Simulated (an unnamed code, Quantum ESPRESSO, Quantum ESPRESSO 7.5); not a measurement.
**Pb(100), 7 layers: vacuum level and surface dipole**

Wanted: work functions and the surface dipole of Pb(100), 7 layers at several levels, with their cost.

Calculated with Quantum ESPRESSO 7.5; plane-wave DFT, PBE, GBRV ultrasoft pseudopotentials (geometry and cross-check by the unnamed code with PAW datasets; geometry under PBE).

**What experiment says.**

“Anisotropic work function of elemental crystals” (2019, arxiv:1902.07811) quotes from earlier work for Pb (polycrystalline sample, no single face): work function, loosely compared (polycrystalline sample, no single face) 4.25 eV.

## 1. Set-up

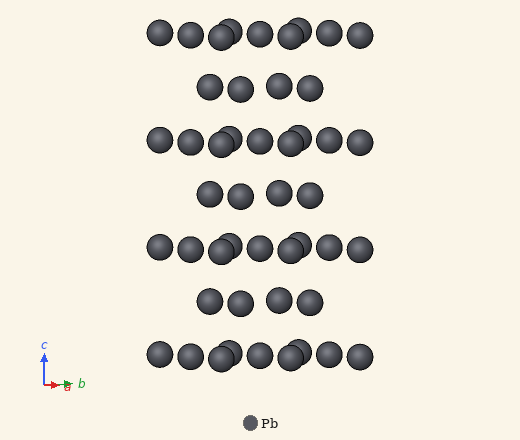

The cell as given, from the side, with the c axis up (lead dark grey). 2×2×1 cells are drawn. Some periodic images of atoms are drawn too.

The cell holds 7 atoms: 7 Pb. Its edges and angles: a = 3.500 Å, b = 3.500 Å, c = 30.850 Å, α = 90.0°, β = 90.0°, γ = 90.0°. It derives from Pb. Vacuum lies along c.

## 2. Relaxation with the unnamed code

The geometry comes first, from a plane-wave PAW code, so that the later runs on this slab share one structure.

The input, input.yaml:

```yaml
crystal:
  lattice:
    - [3.5001785669, 0.0, 0.0]
    - [0.0, 3.5001785669, 0.0]
    - [0.0, 0.0, 30.85]
  atoms:
    - { symbol: Pb, position: [0.0, 0.0, 0.2593192869] }
    - { symbol: Pb, position: [0.5, 0.5, 0.3395461912] }
    - { symbol: Pb, position: [0.0, 0.0, 0.4197730956] }
    - { symbol: Pb, position: [0.5, 0.5, 0.5] }
    - { symbol: Pb, position: [0.0, 0.0, 0.5802269044] }
    - { symbol: Pb, position: [0.5, 0.5, 0.6604538088] }
    - { symbol: Pb, position: [0.0, 0.0, 0.7406807131] }
kpoints:
  mp_grid: { grid: [8, 8, 1] }
hamiltonian:
  xc: pbe
scf:
  occupations: { method: fermi_dirac, width: 0.1 }
  convergence: { dr2_threshold: 1.0e-08 }
efield:
  axis: 3
  dipole_correction: true
  ramp_position: 0.97
  ramp_width: 0.04
relax:
  f_tol: 0.01
  constraints: [{ sites: [2, 3, 4] }]
output:
  write_potential: true
  write_density: true
  volumetric_format: npy
```

Started as:

```bash
dft run input.yaml --threads 4 --pin off --max-ram 8192MiB --backend cpu --events-out ev --progress --plain --runs-dir out
```

Numbers of over 12 decimals in the logs are rounded to 6 here.

What it wrote:

```text
Engine: dft, aarch64-unknown-linux-gnu
Pseudopotentials: kind: paw
Pseudopotential: Pb, paw, valence charge 14, recommended cutoff 420 eV (normal), Pb.paw
Functional definition: PBE
  parameter kappa = 0.804
  parameter beta = 0.066725
  exchange = pbe_x(kappa = kappa, mu = beta*pi^2/3)
  correlation = pbe_c(beta = beta)
Crystal: 7 atoms, lattice volume = 377.951 Å³
Basis set: ecut = 420 eV, 7379 PW (Γ), exchange–correlation on 48×48×432 points (8 copies of the dense FFT grid, shifted against one another)
Bands: 59, of which v1, the nominal top of the filled ones, is band 49 counted from 1 (48 counted from 0)
Symmetry: 8 space group operations
k-points: 15 of 64
Non-local potential: Pb, projectors of the file, l = 0: 2, l = 1: 2, l = 2: 2, l = 3: 2
PAW form: soft (Blöchl's): semilocal exchange-correlation on the pseudo side does not see the compensation charge
PAW one-centre angular grid: Pb, 590 points (default); XC on 64 Gauss nodes
Initial density: superposition of atomic densities (neutral atoms: chi_scale 0, normalization atom), corrected by the library's trained network
Initial wavefunctions: pseudopotential atomic-orbital guess
Functional: x = pbe(κ = 0.804, μ = 0.219515), c = pbe(β = 0.066725)
SCF iter   1: F=—  HF=-83344.414881 eV  |F-HF|=—  |Δ(HF+E_count)|=         —  Δρ=9.30e-4  dr2=4.62e-2  ethr=1.77e-3  p=0.001 e·Å  D=2.67e-4 V/Å  ΔV_dip=-0.01 eV  dr2_dipole=2.31e-4  V_vac-E_F(+/−)=3.68/3.69 eV  ⟨swp⟩=7.3  Hψ=3541  notcnv=0  defer=1
efield: sawtooth ramp at fractional position 0.9700 (set: `efield.ramp_position`, or a place that a band, a saddle search or an elastic batch's reference lends), width 0.0400; the density the first Hamiltonian is built on has a dipole p = 0.001 e·Å; the dipole correction subtracts the counter field D = 2.67e-4 V/Å, which shifts the + side's vacuum level by -0.01 eV against the − side's; the planar-averaged density in the ramp window peaks in size at 1.4e-5 e/Å³
preconditioner: auto → LDOS  [metal: Δε(μ)=0.072 eV  Ē_g=15.876 eV  σ=0.100 eV  W_gap=0.18  n_scr=72 (ndim 8)  ℏωp=18.9 eV  f_vac=0.400  D(μ)=3.40/eV (n_scr^D=12)  β→1.0]
SCF iter   2: F=—  HF=-83344.415522 eV  |F-HF|=—  |Δ(HF+E_count)|=   6.41e-4  Δρ=4.48e-4  dr2=1.30e-3  ethr=4.71e-5  p=-0.000 e·Å  D=-3.06e-5 V/Å  ΔV_dip=0.00 eV  dr2_dipole=1.01e-5  V_vac-E_F(+/−)=3.75/3.75 eV  ⟨swp⟩=3.3  Hψ=1866  notcnv=0  defer=7
SCF iter   3: F=—  HF=-83344.415500 eV  |F-HF|=—  |Δ(HF+E_count)|=   2.22e-5  Δρ=3.45e-4  dr2=8.85e-4  ethr=1.32e-6  p=0.000 e·Å  D=6.31e-6 V/Å  ΔV_dip=-0.00 eV  dr2_dipole=1.78e-7  V_vac-E_F(+/−)=3.74/3.74 eV  ⟨swp⟩=2.3  Hψ=1683  notcnv=0  defer=7
SCF iter   4: F=—  HF=-83344.415309 eV  |F-HF|=—  |Δ(HF+E_count)|=   1.91e-4  Δρ=8.51e-5  dr2=5.19e-5  ethr=9.03e-7  p=0.000 e·Å  D=5.94e-6 V/Å  ΔV_dip=-0.00 eV  dr2_dipole=1.67e-7  V_vac-E_F(+/−)=3.75/3.75 eV  ⟨swp⟩=2.0  Hψ=1506  notcnv=0  defer=7
SCF iter   5: F=—  HF=-83344.415269 eV  |F-HF|=—  |Δ(HF+E_count)|=   3.97e-5  Δρ=1.98e-5  dr2=2.95e-6  ethr=5.30e-8  p=0.000 e·Å  D=9.29e-7 V/Å  ΔV_dip=-0.00 eV  dr2_dipole=2.17e-9  V_vac-E_F(+/−)=3.75/3.75 eV  ⟨swp⟩=2.1  Hψ=1612  notcnv=0  defer=7
SCF iter   6: F=—  HF=-83344.415420 eV  |F-HF|=—  |Δ(HF+E_count)|=   1.51e-4  Δρ=3.93e-6  dr2=9.17e-8  ethr=3.01e-9  p=0.000 e·Å  D=4.74e-7 V/Å  ΔV_dip=-0.00 eV  dr2_dipole=1.08e-11  V_vac-E_F(+/−)=3.75/3.75 eV  ⟨swp⟩=2.0  Hψ=1598  notcnv=0  defer=7
SCF iter   7: F=—  HF=-83344.415420 eV  |F-HF|=—  |Δ(HF+E_count)|=   3.58e-8  Δρ=1.58e-6  dr2=2.50e-8  ethr=1.02e-11  p=0.000 e·Å  D=6.02e-7 V/Å  ΔV_dip=-0.00 eV  dr2_dipole=9.18e-13  V_vac-E_F(+/−)=3.75/3.75 eV  ⟨swp⟩=10.4  Hψ=6582  notcnv=0
SCF iter   8: F=-83344.415420 eV  HF=-83344.415420 eV  |F-HF|=4.51e-10  |Δ(HF+E_count)|=   1.12e-9  Δρ=3.36e-7  dr2=4.98e-10  ethr=1.02e-11  p=0.000 e·Å  D=6.05e-7 V/Å  ΔV_dip=-0.00 eV  dr2_dipole=3.03e-13  V_vac-E_F(+/−)=3.75/3.75 eV  ⟨swp⟩=9.1  Hψ=5704  notcnv=0
SCF 1 converged in 8 iterations: F = -83344.415420 eV  dr2 = 4.98e-10
  greatest PAW one-centre occupation: 0.978 electrons in one spin orbital (limit 2), on the Pb atom at site 0 (counted from 0), in its partial waves of l = 2
relax step   1: F+E_penalty+E_count = -83344.41541990 eV  Δ(F+E_penalty+E_count) = +0.000e0 eV  max|allowed force component| = 4.071e-1 eV/Å  Δτ_max = 0.0000 Å  (8 SCF iters, accepted)
Initial density: handed on by an earlier stage of this run
Initial wavefunctions: those handed on with the density
iter 1 solved again at ethr=8.08e-5 eV; its pass at ethr=3.10e-3 eV (dr2=7.92e-2 eV) is discarded
SCF iter   1: F=—  HF=-83344.504107 eV  |F-HF|=—  |Δ(HF+E_count)|=         —  Δρ=2.07e-3  dr2=7.96e-2  ethr=8.08e-5  p=0.000 e·Å  D=3.91e-7 V/Å  ΔV_dip=-0.00 eV  dr2_dipole=2.69e-10  V_vac-E_F(+/−)=3.77/3.77 eV  ⟨swp⟩=1.3  Hψ=3504  notcnv=0  defer=3
efield: sawtooth ramp at fractional position 0.9700 (set: `efield.ramp_position`, or a place that a band, a saddle search or an elastic batch's reference lends), width 0.0400; the density the first Hamiltonian is built on has a dipole p = 0.000 e·Å; the dipole correction subtracts the counter field D = 3.91e-7 V/Å, which shifts the + side's vacuum level by -0.00 eV against the − side's; the planar-averaged density in the ramp window peaks in size at 6.8e-7 e/Å³
preconditioner: auto → LDOS  [metal: Δε(μ)=0.184 eV  Ē_g=15.835 eV  σ=0.100 eV  W_gap=0.43  n_scr=72 (ndim 8)  ℏωp=18.9 eV  f_vac=0.391  D(μ)=3.21/eV (n_scr^D=12)  β→1.0]
SCF iter   2: F=—  HF=-83344.499875 eV  |F-HF|=—  |Δ(HF+E_count)|=   4.23e-3  Δρ=6.28e-4  dr2=3.37e-3  ethr=8.08e-5  p=-0.000 e·Å  D=-7.10e-6 V/Å  ΔV_dip=0.00 eV  dr2_dipole=5.53e-7  V_vac-E_F(+/−)=3.84/3.84 eV  ⟨swp⟩=1.9  Hψ=961  notcnv=0  defer=3
SCF iter   3: F=—  HF=-83344.499543 eV  |F-HF|=—  |Δ(HF+E_count)|=   3.32e-4  Δρ=3.42e-4  dr2=7.37e-4  ethr=3.44e-6  p=0.000 e·Å  D=1.93e-6 V/Å  ΔV_dip=-0.00 eV  dr2_dipole=4.20e-10  V_vac-E_F(+/−)=3.79/3.79 eV  ⟨swp⟩=2.1  Hψ=1642  notcnv=0  defer=3
SCF iter   4: F=—  HF=-83344.499354 eV  |F-HF|=—  |Δ(HF+E_count)|=   1.90e-4  Δρ=5.38e-5  dr2=3.61e-5  ethr=7.52e-7  p=0.000 e·Å  D=1.38e-6 V/Å  ΔV_dip=-0.00 eV  dr2_dipole=6.43e-10  V_vac-E_F(+/−)=3.80/3.80 eV  ⟨swp⟩=2.0  Hψ=1590  notcnv=0  defer=3
SCF iter   5: F=—  HF=-83344.499317 eV  |F-HF|=—  |Δ(HF+E_count)|=   3.62e-5  Δρ=1.55e-5  dr2=1.24e-6  ethr=3.69e-8  p=0.000 e·Å  D=7.81e-7 V/Å  ΔV_dip=-0.00 eV  dr2_dipole=5.80e-11  V_vac-E_F(+/−)=3.79/3.79 eV  ⟨swp⟩=2.7  Hψ=1578  notcnv=0  defer=3
[...]
SCF iter   3: F=—  HF=-83344.507861 eV  |F-HF|=—  |Δ(HF+E_count)|=   1.04e-4  Δρ=1.34e-4  dr2=1.16e-4  ethr=8.80e-7  p=0.000 e·Å  D=1.15e-6 V/Å  ΔV_dip=-0.00 eV  dr2_dipole=1.06e-9  V_vac-E_F(+/−)=3.80/3.80 eV  ⟨swp⟩=2.0  Hψ=1632  notcnv=0  defer=8
SCF iter   4: F=—  HF=-83344.507833 eV  |F-HF|=—  |Δ(HF+E_count)|=   2.73e-5  Δρ=2.24e-5  dr2=1.04e-5  ethr=1.18e-7  p=0.000 e·Å  D=8.03e-7 V/Å  ΔV_dip=-0.00 eV  dr2_dipole=1.11e-10  V_vac-E_F(+/−)=3.81/3.81 eV  ⟨swp⟩=2.0  Hψ=1606  notcnv=0  defer=8
SCF iter   5: F=—  HF=-83344.507804 eV  |F-HF|=—  |Δ(HF+E_count)|=   2.95e-5  Δρ=5.93e-6  dr2=3.68e-7  ethr=1.07e-8  p=0.000 e·Å  D=6.90e-7 V/Å  ΔV_dip=-0.00 eV  dr2_dipole=3.13e-13  V_vac-E_F(+/−)=3.80/3.80 eV  ⟨swp⟩=2.2  Hψ=1179  notcnv=0  defer=8
SCF iter   6: F=—  HF=-83344.507950 eV  |F-HF|=—  |Δ(HF+E_count)|=   1.46e-4  Δρ=1.92e-6  dr2=3.32e-8  ethr=3.75e-10  p=0.000 e·Å  D=7.07e-7 V/Å  ΔV_dip=-0.00 eV  dr2_dipole=3.44e-14  V_vac-E_F(+/−)=3.80/3.80 eV  ⟨swp⟩=2.0  Hψ=1508  notcnv=0  defer=8
SCF iter   7: F=-83344.507950 eV  HF=-83344.507950 eV  |F-HF|=7.71e-10  |Δ(HF+E_count)|=   1.53e-9  Δρ=5.44e-7  dr2=1.13e-9  ethr=1.02e-11  p=0.000 e·Å  D=7.10e-7 V/Å  ΔV_dip=-0.00 eV  dr2_dipole=6.77e-14  V_vac-E_F(+/−)=3.80/3.80 eV  ⟨swp⟩=9.1  Hψ=6033  notcnv=0
SCF 3 converged in 7 iterations: F = -83344.507950 eV  dr2 = 1.13e-9
  greatest PAW one-centre occupation: 0.978 electrons in one spin orbital (limit 2), on the Pb atom at site 4 (counted from 0), in its partial waves of l = 2
relax step   3: F+E_penalty+E_count = -83344.50794976 eV  Δ(F+E_penalty+E_count) = -8.485e-3 eV  max|allowed force component| = 2.199e-2 eV/Å  Δτ_max = 0.0741 Å  (7 SCF iters, accepted)
[...]
relax step   4: F+E_penalty+E_count = -83344.50818422 eV  Δ(F+E_penalty+E_count) = -2.345e-4 eV  max|allowed force component| = 2.550e-2 eV/Å  Δτ_max = 0.0186 Å  (5 SCF iters, accepted)
SCF iter   1: F=—  HF=-83344.508390 eV  |F-HF|=—  |Δ(HF+E_count)|=         —  Δρ=1.43e-4  dr2=1.36e-4  ethr=3.36e-6  p=0.000 e·Å  D=7.94e-7 V/Å  ΔV_dip=-0.00 eV  dr2_dipole=4.02e-12  V_vac-E_F(+/−)=3.81/3.81 eV  ⟨swp⟩=3.5  Hψ=2152  notcnv=0  defer=10
efield: sawtooth ramp at fractional position 0.9700 (set: `efield.ramp_position`, or a place that a band, a saddle search or an elastic batch's reference lends), width 0.0400; the density the first Hamiltonian is built on has a dipole p = 0.000 e·Å; the dipole correction subtracts the counter field D = 7.94e-7 V/Å, which shifts the + side's vacuum level by -0.00 eV against the − side's; the planar-averaged density in the ramp window peaks in size at 1.1e-6 e/Å³
preconditioner: auto → LDOS  [metal: Δε(μ)=0.136 eV  Ē_g=15.829 eV  σ=0.100 eV  W_gap=0.30  n_scr=72 (ndim 8)  ℏωp=18.9 eV  f_vac=0.386  D(μ)=3.07/eV (n_scr^D=10)  β→1.0]
SCF iter   2: F=—  HF=-83344.508381 eV  |F-HF|=—  |Δ(HF+E_count)|=   8.89e-6  Δρ=2.86e-5  dr2=6.66e-6  ethr=1.39e-7  p=0.000 e·Å  D=1.15e-6 V/Å  ΔV_dip=-0.00 eV  dr2_dipole=9.61e-10  V_vac-E_F(+/−)=3.81/3.81 eV  ⟨swp⟩=2.1  Hψ=1245  notcnv=0  defer=10
SCF iter   3: F=—  HF=-83344.508498 eV  |F-HF|=—  |Δ(HF+E_count)|=   1.16e-4  Δρ=1.57e-5  dr2=1.79e-6  ethr=6.80e-9  p=0.000 e·Å  D=7.14e-7 V/Å  ΔV_dip=-0.00 eV  dr2_dipole=1.93e-14  V_vac-E_F(+/−)=3.81/3.81 eV  ⟨swp⟩=2.2  Hψ=1618  notcnv=0  defer=10
SCF iter   4: F=—  HF=-83344.508497 eV  |F-HF|=—  |Δ(HF+E_count)|=   3.34e-7  Δρ=3.81e-6  dr2=1.82e-7  ethr=1.82e-9  p=0.000 e·Å  D=7.23e-7 V/Å  ΔV_dip=-0.00 eV  dr2_dipole=4.79e-12  V_vac-E_F(+/−)=3.81/3.81 eV  ⟨swp⟩=2.0  Hψ=1593  notcnv=0  defer=10
SCF iter   5: F=—  HF=-83344.508497 eV  |F-HF|=—  |Δ(HF+E_count)|=   1.91e-8  Δρ=1.09e-6  dr2=1.82e-8  ethr=1.85e-10  p=0.000 e·Å  D=7.58e-7 V/Å  ΔV_dip=-0.00 eV  dr2_dipole=1.17e-12  V_vac-E_F(+/−)=3.81/3.81 eV  ⟨swp⟩=2.1  Hψ=1544  notcnv=0  defer=10
SCF iter   6: F=-83344.508497 eV  HF=-83344.508497 eV  |F-HF|=1.89e-10  |Δ(HF+E_count)|=   1.34e-9  Δρ=2.18e-7  dr2=4.15e-10  ethr=1.02e-11  p=0.000 e·Å  D=7.72e-7 V/Å  ΔV_dip=-0.00 eV  dr2_dipole=1.67e-14  V_vac-E_F(+/−)=3.81/3.81 eV  ⟨swp⟩=8.9  Hψ=5664  notcnv=0
SCF 5 converged in 6 iterations: F = -83344.508497 eV  dr2 = 4.15e-10
relax step   5: F+E_penalty+E_count = -83344.50849715 eV  Δ(F+E_penalty+E_count) = -3.129e-4 eV  max|allowed force component| = 1.595e-3 eV/Å  Δτ_max = 0.0143 Å  (6 SCF iters, accepted)
NSCF: frozen V_eff on 15 k-points
the band table was solved once a step of the walk had ended and its energy, with any forces and stress, was formed, with the checks that follow a solve (3850 applications of the Hamiltonian). They found nothing against the state; the energy, forces and stress were not computed again (output.eigenvalues in the input reference)
WARN: The output density's exchange-correlation potential varies sharply where the density is thin. Do not read a vacuum level from v_tot or v_xc, or from such a field of the output density. On a cell that repeats whose density bears no net charge and no dipole along the vacuum's axis use v_es (v_loc + v_h of the components); under efield.dipole_correction with no amplitude use v_es + v_field, which holds any externa [...]
SCF converged after 6 iterations
Free energy (F): -83344.508497 eV
Harris-Foulkes:  -83344.508497 eV  (|F-HF|=1.89e-10)
Internal energy: -83344.401193 eV  (E = F + TS)
E sigma→0 (E₀):  -83344.454845 eV
Entropy (-TS):   -0.107304 eV (-15.329 meV/atom)
Fermi energy:    4.475677 eV
Dipole field:    D = 0.000001 V/Å  (p = 0.000002 e·Å, saw-weighted, corrected)
Work function:   Φ+ = 3.8070 eV   Φ− = 3.8071 eV
Levels:          The Fermi level and band energies are counted from a zero that moves with the ramp; work functions are not
--- Per-component energies (eV) ---
  E_band       = -884.817769
  E_kinetic    = 2018.678655
  E_local      = -72285.912664  (includes V_loc(G=0)·N_el)
  E_nonlocal   = 2446.667147
  E_hartree    = 35101.437038
  E_xc         = -1543.183650
  E_vxc        = -924.312864  (∫ρ·V_xc dr)
  E_paw        = -72838.675306  (= ΣΔE_a)
  E_vpaw       = -2342.810386  (= ΣTr[D̂ρ^β])
  E_aug_tail   = 0.000329  (compensation charges beyond the density's cutoff)
  E_efield     = 0.000000  (sawtooth field / dipole correction)
  E_vefield    = -0.000027  (∫n·V_field dr)
  E_ewald      = 23756.587258
  E_smearing   = -0.107304  (= −TS)
  E_closure    = -0.000000  (closes the sum)
  Σ components = -83344.508497   (vs F -83344.508497, Δ=0.00e0)
--- Forces (eV/Å), atoms counted from 1 ---
  atom   1  Pb     0.00000000     0.00000000    -0.00159544
  atom   2  Pb     0.00000000     0.00000000    -0.00054100
  atom   3  Pb    -0.00000000     0.00000000    -0.16972957
  atom   4  Pb    -0.00000000     0.00000000    -0.00000002
  atom   5  Pb     0.00000000     0.00000000     0.16972960
  atom   6  Pb    -0.00000000     0.00000000     0.00054099
  atom   7  Pb     0.00000000     0.00000000     0.00159542
  max |Σ_I F_I| component: 1.80e-8 eV/Å
--- Band table (eV; the first three rows and the last of 15) ---
  k-point 0: bands = [... 45 lower, 5.5467, 6.9125, 6.9125, 7.0033, 7.3164, 7.3164, 7.6645, 7.6645, ... 6 higher]
  k-point 1: bands = [... 45 lower, 4.8399, 5.4239, 5.7016, 6.2623, 6.8953, 7.1423, 7.2580, 7.5366, ... 6 higher]
  k-point 2: bands = [... 45 lower, 3.0579, 3.5899, 4.0140, 4.9897, 5.3172, 6.1638, 6.7194, 7.2866, ... 6 higher]
  k-point 14: bands = [... 45 lower, 1.9838, 2.3352, 2.3352, 3.2934, 3.2934, 4.4776, 4.4776, 5.1228, ... 6 higher]
--- Relaxed structure (5 steps of the walk, 5 accepted, 0 SCFs on fresh bases) ---
  F+E_penalty+E_count = -83344.50849715 eV   max|allowed force component| = 1.595e-3 eV/Å
  atoms:
    - { symbol: Pb, position: [0, 0.0, 0.251988] }
    - { symbol: Pb, position: [0.5, 0.5, 0.330138] }
    - { symbol: Pb, position: [0.0, 0.0, 0.4197730956] }
    - { symbol: Pb, position: [0.5, 0.5, 0.5] }
    - { symbol: Pb, position: [0.0, 0.0, 0.5802269044] }
    - { symbol: Pb, position: [0.5, 0.5, 0.669862] }
    - { symbol: Pb, position: [0, 0.0, 0.748012] }
```

Wall time 31 s (4 threads of Arm Neoverse V2, shared host); peak memory 0.71 GiB; 2 min of CPU time.

Relaxation path:

| step | energy less that of the first step (eV) | largest force component (eV/Å) |
| --- | --- | --- |
| 1 | 0.0000 | 0.4071 |
| 2 | -0.0840 | 0.1028 |
| 3 | -0.0925 | 0.0220 |
| 4 | -0.0928 | 0.0255 |
| 5 | -0.0931 | 0.0016 |

Forces are held to the 8 operations that the run works with; a distortion that breaks them can't arise in this run.

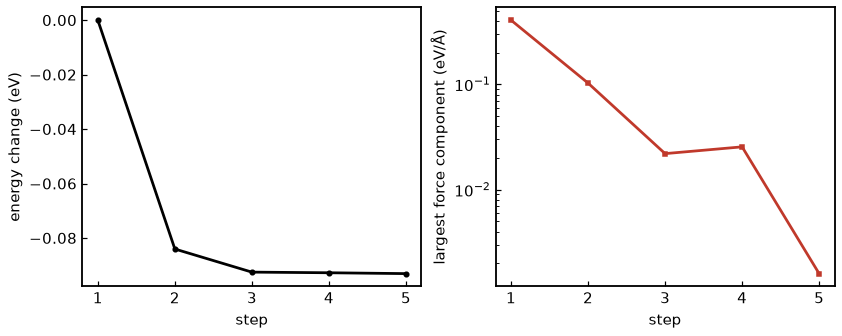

Energy and largest force along the relaxation.

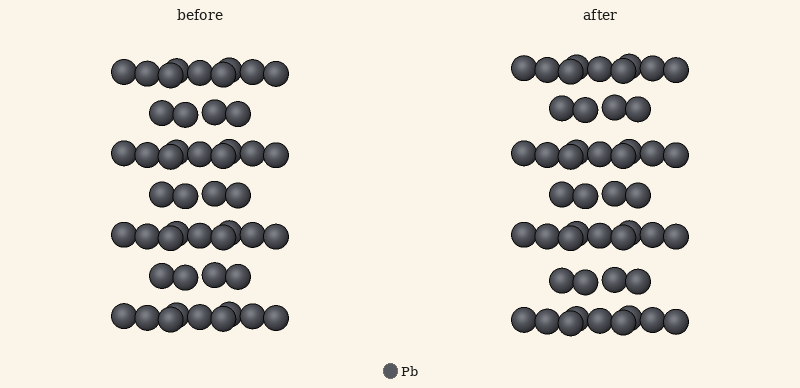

The structure before and after the relaxation, drawn at the same scale.

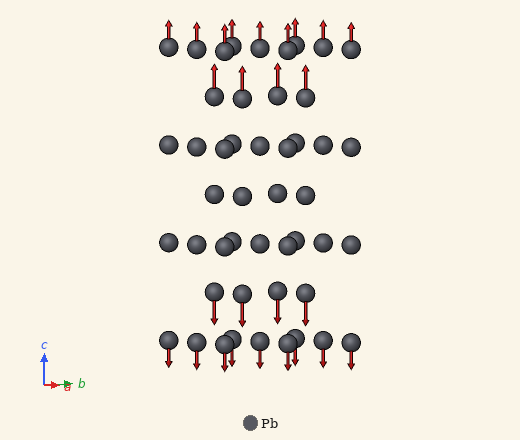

Displacements in the relaxation, exaggerated; the longest in the cell stands for 0.29 Å. 2×2×1 cells are drawn. Some periodic images of atoms are drawn too.

The atoms that moved most (Å):

| atom | dx | dy | dz | length |
| --- | --- | --- | --- | --- |
| Pb6 | 0.000 | 0.000 | 0.290 | 0.290 |
| Pb2 | 0.000 | 0.000 | -0.290 | 0.290 |
| Pb7 | 0.000 | 0.000 | 0.226 | 0.226 |
| Pb1 | 0.000 | 0.000 | -0.226 | 0.226 |

Final coordinates:

```cif
data_structure
_symmetry_space_group_name_H-M 'P 1'
_symmetry_Int_Tables_number 1
_cell_length_a 3.5002
_cell_length_b 3.5002
_cell_length_c 30.8500
_cell_angle_alpha 90.000
_cell_angle_beta 90.000
_cell_angle_gamma 90.000
_cell_volume 377.95
loop_
_atom_site_label
_atom_site_type_symbol
_atom_site_fract_x
_atom_site_fract_y
_atom_site_fract_z
_atom_site_occupancy
Pb1 Pb 0.00000 0.00000 0.25199 1
Pb2 Pb 0.50000 0.50000 0.33014 1
Pb3 Pb 0.00000 0.00000 0.41977 1
Pb4 Pb 0.50000 0.50000 0.50000 1
Pb5 Pb 0.00000 0.00000 0.58023 1
Pb6 Pb 0.50000 0.50000 0.66986 1
Pb7 Pb 0.00000 0.00000 0.74801 1
```

The relaxation lowers the energy by 13 meV an atom. Held were the atoms numbered 3, 4 and 5; the forces quoted are those on the free ones.

This step gave:

| Quantity | Value |
| --- | --- |
| free energy | -83344.5085 eV |
| energy at zero smearing | -83344.4548 eV |
| smearing term TS | 0.1073 eV |
| Fermi energy | 4.476 eV |
| symmetry operations | 8 |
| work function of the upper face | 3.807 eV |
| work function of the lower face | 3.807 eV |
| dipole along the normal | 1.88e-6 e·Å |

[end of part 1 of 5]

[Logs are printed without paths, hosts, clocks, repeated set-up lines and the standing remarks that a program may print on its own settings, such as how far it seeks lower states.]

[Hosts, paths, dates, database ids (printed as entryN), source tags and the programs' standing remarks are cut or masked in the printed files.]

[Maps of the electrostatic potential energy from the unnamed code leave out the sawtooth potential of an applied field or a dipole correction, so their vacuum need not be flat; planar profiles and work functions include it.]
